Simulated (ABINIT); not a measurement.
# Electron bands of Cl₂

Cl₂, orthorhombic, space group Cmce (No. 64), a = 6.290 Å, b = 4.500 Å and c = 8.210 Å. These bands were calculated in ABINIT with the PBE functional (a plane-wave cutoff of 680 eV). Dots are the computed points. Zero is the top of the valence band.

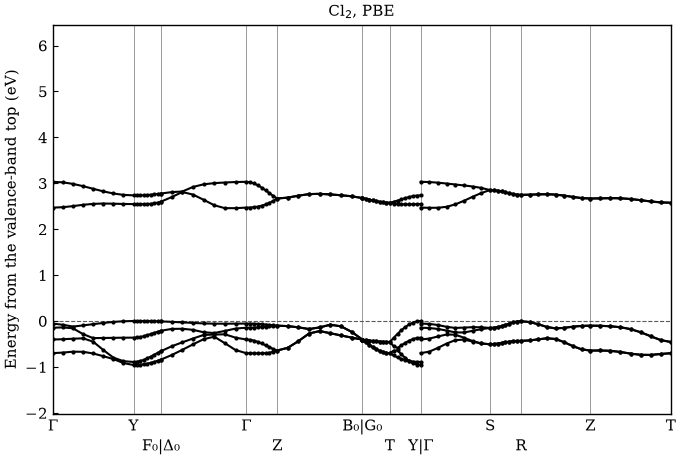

Along this path the valence-band top lies at Y and the conduction-band bottom between Γ and Δ₀ (about 25 % of the way from Γ). That makes an indirect gap of 2.46 eV. Vertical transitions start at 2.51 eV, between Γ and Δ₀ (about 12 % of the way from Γ). Another maximum, at R, lies only 5 meV lower. Another minimum, between Γ and S (about 12 % of the way from Γ), lies only 8 meV higher. The uppermost set of filled bands, four in number, spans 1.0 eV on these lines. PBE as a rule gives too small a gap, so the measured one is probably larger.

Measured cost of this study's runs, whether or not they are used above (ABINIT, PBE, Cl, 4 atoms, cutoff 25 Ha), all on 4 MPI ranks of Intel Xeon Platinum 8259CL at 2.50GHz (Skylake/Cascade Lake), shared host:

| run | k-mesh | wall time |
| --- | --- | --- |
| SCF | 6×6×4 | 54 s |
| bands | – | 60 s |

Each time is that of one step. Some steps read the files of earlier runs, which need not all be listed here.
